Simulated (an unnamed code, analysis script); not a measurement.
# Magnetovolume effects in NiSeF, part 2 of 2

Wanted: energy and moment of NiSeF against volume, with typed moments, small moments and no spin.

unnamed code; PBE with U = 6 eV on Ni d (ortho-atomic projectors), PAW set soft_1.

So far. Step 5 (Factor 0.8, starting moments cut to 30 %): It ends non-magnetic, with 0 μB on the largest site. Step 6 (Factor 0.9, typed moments): It ends weakly spin-polarised, with 0.101 μB on the largest site.

### Step 7. Factor 1, typed moments

Level of this step: unnamed-code DFT, collinear, cell scaled evenly; PBE+U, PAW set soft_1; PAW set soft_1 (unnamed code).

input.yaml reads:

```yaml
crystal:
  lattice:
    - [3.149665, 0.0, 0.0]
    - [0.0, 3.817581, 0.0]
    - [0.0, 0.0, 7.851723]
  atoms:
    - { symbol: Ni, position: [0.0, 0.0, 0.10604032], spin: 2.0 }
    - { symbol: Ni, position: [0.5, 0.5, 0.89395968], spin: 2.0 }
    - { symbol: F, position: [0.0, 0.5, 0.68142194] }
    - { symbol: F, position: [0.5, 0.0, 0.31857806] }
    - { symbol: Se, position: [0.5, 0.0, 0.9478179] }
    - { symbol: Se, position: [0.0, 0.5, 0.0521821] }
magnetization:
  spin_polarized: true
kpoints:
  mp_grid: { grid: [7, 6, 3] }
hamiltonian:
  xc: pbe
  hubbard:
    projectors: ortho-atomic
    sites: [{ species: Ni, l: d, u_eff: 6.0 }]
  pseudopotentials: { kind: paw, paw: { folder: soft_1 } }
scf:
  occupations: { method: fermi_dirac, width: 0.05 }
  max_iter: 120
  convergence: { dr2_threshold: 1.0e-08 }
basis:
  ecutwfc: 420.0
output:
  stress: true
```

Run with:

```
dft run input.yaml --threads 1 --pin off --max-ram 2560MiB --backend cpu --events-out ev --progress --plain --runs-dir out
```

Numbers of over 12 decimals in the logs are rounded to 6 here.

The program printed:

```text
[...]
Crystal: 6 atoms, lattice volume = 94.410 Å³
Basis set: ecut = 420 eV, 1833 PW (Γ)
Bands: 52, of which v1, the nominal top of the filled ones, is band 41 counted from 1 (40 counted from 0)
Symmetry: 8 space group operations
[...]
k-points: 32 of 126
[...]
Internal energy: -24217.893331 eV  (E = F + TS)
E sigma→0 (E₀):  -24217.904645 eV
Entropy (-TS):   -0.022628 eV (-3.771 meV/atom)
Fermi energy:    7.044345 eV
[...]
--- Stress (GPa, compression-positive) ---
       54.084448       0.000000       0.000000
        0.000000     109.117943       0.000000
        0.000000       0.000000      26.086758
  P = ⅓ Tr σ = 63.0964 GPa (630.964 kbar)
Occupation matrices written to <dir>
[key lines of the parts left out:]
SCF converged after 22 iterations
Magnetization: 1.1812 μB (41.5906 up, 40.4094 down)
Free energy (F): -24217.915959 eV
```

Wall time 4.4 min (1 thread of Arm Neoverse V1, shared host); peak memory 0.74 GiB.

It ends ferromagnetic, with 0.288 μB on the largest site.

### Step 8. Factor 1.1, typed moments

input.yaml, as its differences from that of step 7:

```diff
@@ -2,5 +2,5 @@
   lattice:
-    - [3.149665, 0.0, 0.0]
-    - [0.0, 3.817581, 0.0]
-    - [0.0, 0.0, 7.851723]
+    - [3.25133655, 0.0, 0.0]
+    - [0.0, 3.94081296, 0.0]
+    - [0.0, 0.0, 8.10517752]
   atoms:
```

The program printed:

```text
[...]
Crystal: 6 atoms, lattice volume = 103.851 Å³
Basis set: ecut = 420 eV, 2045 PW (Γ)
Bands: 52, of which v1, the nominal top of the filled ones, is band 41 counted from 1 (40 counted from 0)
Symmetry: 8 space group operations
[...]
k-points: 32 of 126
[...]
Internal energy: -24220.907052 eV  (E = F + TS)
E sigma→0 (E₀):  -24220.914882 eV
Entropy (-TS):   -0.015661 eV (-2.610 meV/atom)
Fermi energy:    5.671826 eV
[...]
--- Stress (GPa, compression-positive) ---
       32.481514       0.000000       0.000000
        0.000000      75.741860       0.000000
        0.000000       0.000000      13.149407
  P = ⅓ Tr σ = 40.4576 GPa (404.576 kbar)
Occupation matrices written to <dir>
[key lines of the parts left out:]
SCF converged after 22 iterations
Magnetization: 1.6268 μB (41.8134 up, 40.1866 down)
Free energy (F): -24220.922713 eV
```

The job ended after 6 min (1 thread; peak memory 0.99 GiB).

It ends ferromagnetic, with 0.456 μB on the largest site.

### Step 9. Factor 1.16, no spin

input.yaml, the sections that differ from step 8:

```yaml
crystal:
  lattice:
    - [3.30940837, 0.0, 0.0]
    - [0.0, 4.01119945, 0.0]
    - [0.0, 0.0, 8.24994335]
  atoms:
    - { symbol: Ni, position: [0.0, 0.0, 0.10604032] }
    - { symbol: Ni, position: [0.5, 0.5, 0.89395968] }
    - { symbol: F, position: [0.0, 0.5, 0.68142194] }
    - { symbol: F, position: [0.5, 0.0, 0.31857806] }
    - { symbol: Se, position: [0.5, 0.0, 0.9478179] }
    - { symbol: Se, position: [0.0, 0.5, 0.0521821] }
# kpoints, hamiltonian, scf, basis, output: as in step 8
# magnetization: removed
```

The program printed:

```text
[...]
Crystal: 6 atoms, lattice volume = 109.515 Å³
Basis set: ecut = 420 eV, 2149 PW (Γ)
Bands: 47, of which v1, the nominal top of the filled ones, is band 41 counted from 1 (40 counted from 0)
Symmetry: 8 space group operations
[...]
k-points: 32 of 126
[...]
Free energy (F): -24222.026286 eV
[...]
Internal energy: -24221.976475 eV  (E = F + TS)
E sigma→0 (E₀):  -24222.001381 eV
Entropy (-TS):   -0.049811 eV (-8.302 meV/atom)
Fermi energy:    4.851865 eV
[...]
--- Stress (GPa, compression-positive) ---
       22.715652      -0.000000       0.000000
       -0.000000      58.096727       0.000000
        0.000000       0.000000       6.608528
  P = ⅓ Tr σ = 29.1403 GPa (291.403 kbar)
Occupation matrices written to <dir>
[key lines of the parts left out:]
SCF converged after 19 iterations
```

The job ended after 31 s (1 thread; peak memory 0.5 GiB).

This is the reference without moments at this size.

The other 18 runs of this kind were made alike; their results stand in the table below.

### Step 10. All sizes

```csv
factor,E typed (meV/atom),E small,E no spin,"largest moment, typed (μB)",small,"state, typed","state, small"
0.8,2719.6,2719.6,2719.6,0.00,0.00,non-magnetic,non-magnetic
0.85,2033.2,2033.2,2033.2,0.06,0.06,weakly spin-polarised,weakly spin-polarised
0.9,1488.9,1488.9,1489.2,0.10,0.10,weakly spin-polarised,weakly spin-polarised
0.95,1055.9,1055.9,1057.3,0.18,0.18,ferromagnetic,ferromagnetic
1,709.2,709.2,713.7,0.29,0.29,ferromagnetic,ferromagnetic
1.05,430.8,430.8,440.5,0.38,0.38,ferromagnetic,ferromagnetic
1.1,208.0,208.0,224.0,0.46,0.46,ferromagnetic,ferromagnetic
1.16,0.0,0.0,24.1,0.51,0.51,ferromagnetic,ferromagnetic
```

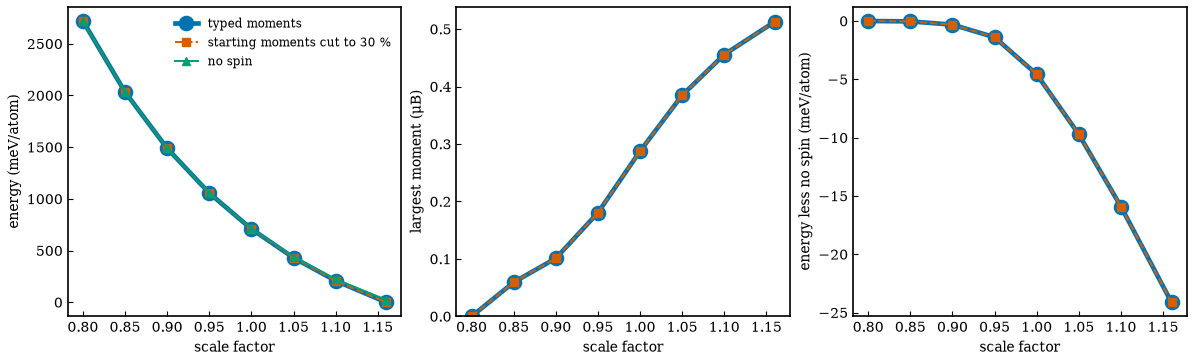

Energy, largest moment and gain by magnetism against the scale factor.

### Step 11. Outcome

```yaml
lowest_run: factor 1.16, typed moments (an end of the range)
largest_moment_typed_start: 0 μB at 0.8 to 0.513 μB at 1.16
gain_by_magnetism: 0.0 to 24.1 meV/atom
```

**Reading.** From a factor of 0.8 to 1.16 the largest moment goes from 0 to 0.513 μB. The moment is lost at factors of 0.8 or less among those run. Site moments are taken in spheres that grow with the cell. Both magnetic starts, which share one pattern of signs, end on one state at every size; other orders were not tried. The cell's shape and the atoms were not relaxed. The 24 scaled-cell runs took 66 min of wall time, added up. The mesh is coarse for a state with partly filled levels, so small values and close rankings are not settled. Under a U each run can settle in its own orbital filling.

[Logs and program files are shortened in this print: banners, set-up blocks, solver, clock and traceback lines can be left out without a mark of their own.]

[Logs are printed without paths, hosts, clocks, repeated set-up lines and the standing remarks that a program may print on its own settings, such as how far it seeks lower states.]

[Hosts, paths, dates, database ids (printed as entryN), source tags and the programs' standing remarks are cut or masked in the printed files.]

[Where the input sets lower_state_search to off, the program did not look for lower states, so one may exist.]
